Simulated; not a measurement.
# Charge state +1 of Pb_Ga in GaN (F-43m), part 2 of 2

Wanted: the geometry of Pb_Ga at charge +1 in GaN (F-43m), and the states that it brings. We take a cell of 54 host atoms with 1 Ga taken out and 1 Pb put in.

Plane-wave PAW DFT, r2SCAN; relaxation and single points of a defect supercell at fixed charge in a uniform background.

So far: Set-up; Relaxing the atoms, r2SCAN.

## Step 3: Single point on the relaxed structure

Level of this step: plane-wave PAW DFT, r2SCAN; single point of a charged defect supercell on the structure relaxed with r2SCAN; PAW set soft_1.

This run also reports how far each state near the gap is spread.

qp1.point/input.yaml

```yaml
crystal:
  checkpoint: "../qp1.relax.run"
  host: checkpoint
total_charge: 1
basis:
  ecutwfc: 500
  xc_grid: 2
hamiltonian:
  xc: r2scan
  pseudopotentials: { kind: paw, paw: { folder: soft_1 } }
kpoints:
  mp_grid: { grid: [2, 2, 2], shift: [0.5, 0.5, 0.5] }
scf:
  occupations: { method: fixed }
  max_iter: 100
output:
  forces: true
  eigenvalues: true
  charged_corrections:
    epsilon: 6.0
    static_epsilon: 10.56
    defect_position: [0.333333, 0.666667, 0.666667]
  eigenstates: { localisation: true }
  populations: true
  band_densities: [{ bands: [v1, v1] }, { bands: [c1, c1] }]
  write_density: true
  write_potential: true
  volumetric_format: npy
checkpoint:
  read: "../qp1.relax.run"
  write: "../qp1.point.run"
  compress: false
  write_wavefunctions: false
  write_every: 100000
```

Command:

```sh
> dft run input.yaml --threads 4 --pin off --max-ram 15073MiB --backend cpu --events-out ev --progress --plain --runs-dir out
```

Numbers of over 12 decimals in the logs are rounded to 6 here.

Output:

```text
[...]
crystal.checkpoint: the structure is that of <dir>, a `relax` run, at its step 5: its result, under r2scan at a charge of 1 e; 54 atoms read, 0 with a starting moment; crystal.structure_sha256 for this input is
[...]
Crystal: 54 atoms, lattice volume = 614.353 Å³
Basis set: ecut = 500 eV, 15593 PW (Γ), exchange–correlation on 144×144×144 points (8 copies of the dense FFT grid, shifted against one another)
Bands: 297, of which v1, the nominal top of the filled ones, is band 243 counted from 1 (242 counted from 0)
Symmetry: 1 space group operations
[...]
k-points: 4 of 8 (time reversal used)
[...]
SCF iter   1: F=—  HF=-120902.058303 eV  |F-HF|=—  |Δ(HF+E_count)|=         —  Δρ=1.59e-6  dr2=2.01e-8  dr2_τ=2.82e-10  ethr=1.31e-11  ⟨swp⟩=3.0  Hψ=2926  notcnv=0
[...]
SCF iter   2: F=-120902.058303 eV  HF=-120902.058303 eV  |F-HF|=5.82e-10  |Δ(HF+E_count)|=   2.52e-9  Δρ=1.08e-6  dr2=9.55e-9  dr2_τ=1.30e-10  ethr=4.14e-12  ⟨swp⟩=7.0  Hψ=6223  notcnv=0
SCF 1 converged in 2 iterations: F = -120902.058303 eV  dr2 = 9.55e-9
[...]
SCF converged after 2 iterations
Free energy (F): -120902.058303 eV
[...]
Internal energy: -120902.058303 eV  (E = F + TS)
E sigma→0 (E₀):  -120902.058303 eV
Fermi energy:    9.673281 eV
[...]
--- Forces (eV/Å), atoms counted from 1 ---
  atom   1  Ga     0.00091528     0.00028479     0.00082579
  atom   2  N      0.00077166     0.00039789    -0.00002831
  [... 2 atoms left out ...]
  atom   5  Ga    -0.00059820    -0.00240889     0.00041438
  [... 12 atoms left out ...]
  atom  18  N     -0.00622964    -0.00324872    -0.00157880
  [... 2 atoms left out ...]
  atom  21  Ga    -0.00164151    -0.00068081     0.00094757
  [... 1 atom left out ...]
  atom  23  Ga     0.00117240    -0.00147273     0.00123998
  [... 6 atoms left out ...]
  atom  30  N     -0.00323368    -0.00601501    -0.00284500
  [... 3 atoms left out ...]
  atom  34  N     -0.00077782    -0.00107192    -0.00699253
  atom  35  Pb    -0.00297725     0.00092471    -0.00202526
  atom  36  N      0.00696313     0.00445573     0.00840540
  [... 14 atoms left out ...]
  atom  51  Ga     0.00069713     0.00050635     0.00109381
  [... 1 atom left out ...]
  atom  53  Ga    -0.00316184     0.00036780     0.00156421
  [... 1 atom left out ...]
  max |Σ_I F_I| component: 6.33e-3 eV/Å
--- Charged-cell corrections in eV (Makov–Payne, q = +1.000 e, ε = 6.000 of the electrons, 10.560 with the ions) ---
[...]
E_corr1          = +0.407697  (monopole, q²α_M/2εL)
  F Makov-Payne    = n/a  (the rows are of the electrons' constant alone; dft place-levels tells what screens the charge)
[...]
--- Band table (eV) ---
[...]
[... further k-points left out ...]
--- Löwdin populations: 54 sites ---
  site symbol       q [e]
     0     Ga     12.1498
     1      N      5.7969
  [... 2 atoms left out ...]
     4     Ga     12.1569
  [... 12 atoms left out ...]
    17      N      5.7867
  [... 2 atoms left out ...]
    20     Ga     12.1569
  [... 1 atom left out ...]
    22     Ga     12.1570
  [... 6 atoms left out ...]
    29      N      5.7868
  [... 3 atoms left out ...]
    33      N      5.7867
    34     Pb     12.6599
    35      N      5.7862
  [... 14 atoms left out ...]
    50     Ga     12.1569
  [... 1 atom left out ...]
    52     Ga     12.1570
  [... 1 atom left out ...]
  spilling = 0.001778 (of n_electrons = 486.000000)
--- Band densities, each state counted as filled ---
  window                                       electrons  max residual (eV)  cut levels
  bands: [v1, v1]                               2.000000             1.6e-9           1
  bands: [c1, c1]                               2.000000             1.2e-5           0
```

The job ended after 58 s (4 threads of Arm Neoverse V1, shared host; peak memory 4.3 GiB).

From eigenstates.tsv, first k-point; energies on the run's zero. The participation number counts the atoms that a state is spread over, of 54; bands count from 0.

```tsv
spin	band	energy (eV)	occupation	participation	largest share on	share
both	237	8.966	2.00	32.8	N16	0.06
both	238	8.966	2.00	32.8	N12	0.06
both	239	9.210	2.00	36.6	N42	0.04
both	240	9.210	2.00	36.6	N20	0.04
both	241	9.673	2.00	35.1	N2	0.04
both	242	9.673	2.00	35.1	N40	0.04
both	243	12.025	0.00	16.2	Pb35	0.15
both	244	13.196	0.00	31.2	Pb35	0.10
both	245	14.201	0.00	44.1	Pb35	0.06
both	246	14.333	0.00	44.7	Pb35	0.06
both	247	14.334	0.00	44.8	Pb35	0.06
```

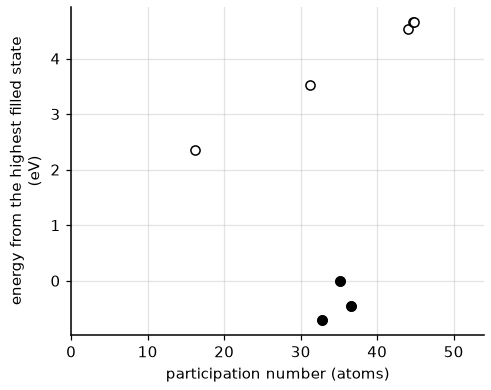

States next to the filling edge at the first k-point: energy against spread. Filled marks are occupied, open marks empty.

Under r2SCAN at the first k-point of a 2×2×2 shifted mesh, the highest filled state is spread over 35 of 54 atoms, and the lowest empty one, 2.35 eV above it, is spread over 16 of 54 atoms.

Valence electrons by atom (Löwdin), nearest atoms first, with the excess over far atoms of the same element, which can also hold differences between inequivalent host sites (the log counts sites from 0):

```tsv
atom	distance from the centre (Å)	electrons	excess
Pb35	0.01	12.660	-
N36	2.12	5.786	-0.013
N34	2.12	5.787	-0.012
N18	2.12	5.787	-0.012
N30	2.13	5.787	-0.012
Ga23	3.23	12.157	0.009
Ga21	3.23	12.157	0.009
Ga53	3.23	12.157	0.009
```

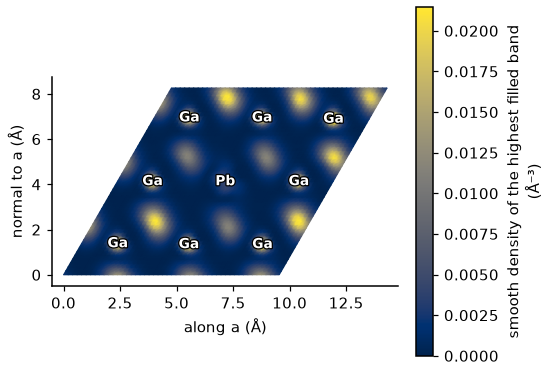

Smooth density of the highest filled band in the ac plane at fractional y = 0.667, through the centre, with atoms of Ga and Pb within 0.45 Å of it.

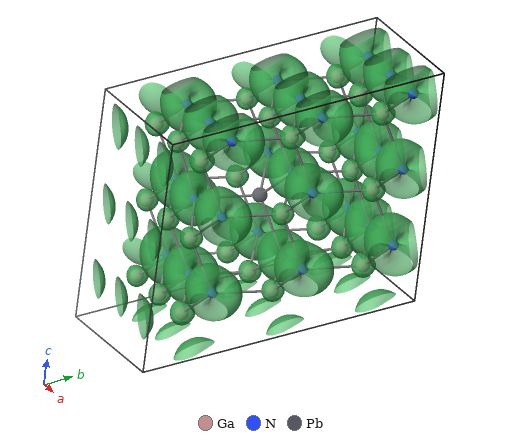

Surface of smooth density of the highest filled band = 0.0069 Å⁻³, which holds about 70 % of the integral of its size.

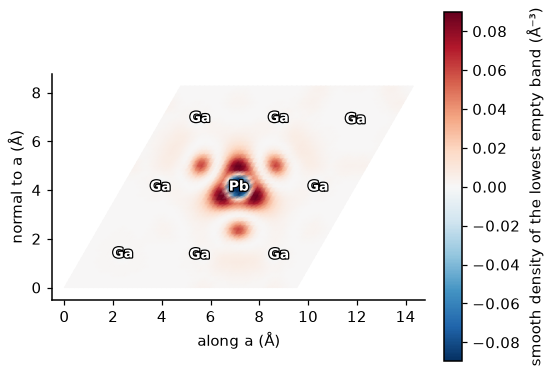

Smooth density of the lowest empty band in the ac plane at fractional y = 0.667, through the centre, with atoms of Ga and Pb within 0.45 Å of it.

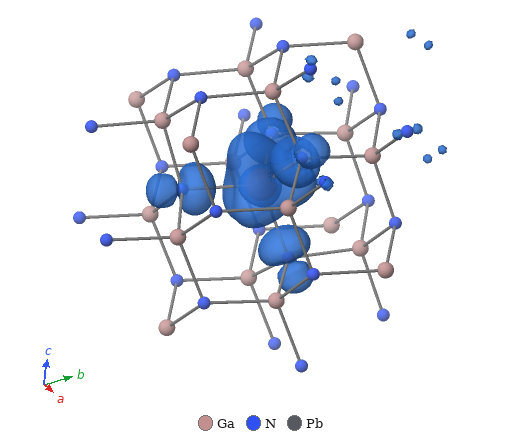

Surfaces of smooth density of the lowest empty band = ±0.034 Å⁻³, which hold about 50 % of the integral of its size. The two colours are the two signs. Atoms within 5.5 Å of the centre are drawn.

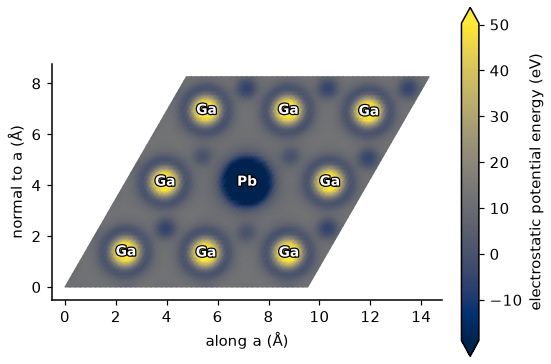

Electrostatic potential energy in the ac plane at fractional y = 0.667, through the centre, with atoms of Ga and Pb within 0.45 Å of it. With pseudopotentials it is smooth inside the atoms' cores, unlike the true potential.

## Step 4: Outcome

* charge: +1
* total moment: none, the run has no spin polarisation
* energy gained in the first finished relaxation of this state as set up: 3.12 eV, from the randomly displaced start
* largest displacement from the ideal sites: 0.18 Å
* neighbours of Pb35: N 2.12, N 2.12, N 2.12, N 2.12, Ga 3.23, Ga 3.24, Ga 3.24, Ga 3.24, Ga 3.24, Ga 3.24, Ga 3.24, Ga 3.24, Ga 3.24, Ga 3.24 Å
* correction by place-levels, image charge and alignment (r2SCAN): 0.54 eV
* move of Pb35 off its site: 0.00 Å
* highest filled state at the first k-point: spread over 35 of 54 atoms
* lowest empty state at the first k-point: 2.35 eV above it, spread over 16 of 54 atoms

In words: At charge +1 the cell relaxes by 3.12 eV from its start (a figure that depends in part on that start) in its first finished relaxation; after the last one (r2SCAN) atoms stand up to 0.18 Å from the ideal sites; at the first k-point the highest filled state is spread over 35 of 54 atoms and the lowest empty one lies 2.35 eV above it. place-levels (r2SCAN) holds charge +1 at 0 μB (lowest) and 2 μB (2.49 eV over the lowest), and puts (+1/0) at 2.24 eV (no change of the lowest state) above the valence top, with a gap of 2.17 eV. The energy fell by 3.122 eV from the randomly displaced start; against the sites as typed, N36 ends farthest off, by 0.18 Å, once the mean shift is taken out. Against a neutral run at the same places, place-levels reads the difference in charge as narrow (1.12 Å where it is widest against the cell, wide from 1.35 Å); the carrier so read can be that of either run. What this leaves open: r2SCAN makes the gap too small and tends to spread out bound carriers; spin–orbit coupling, which can matter with heavy atoms, is left out.

[Logs are printed without paths, hosts, clocks, repeated set-up lines and the standing remarks that a program may print on its own settings, such as how far it seeks lower states.]

[Hosts, paths, dates, database ids (printed as entryN), source tags and the programs' standing remarks are cut or masked in the printed files.]

[A defect's name tells the site on which it was built; relaxed atoms can leave that site.]

[For some hosts the program warned that the k-mesh of the response run may be too coarse for force constants and the static dielectric constant; such warnings are not shown here.]
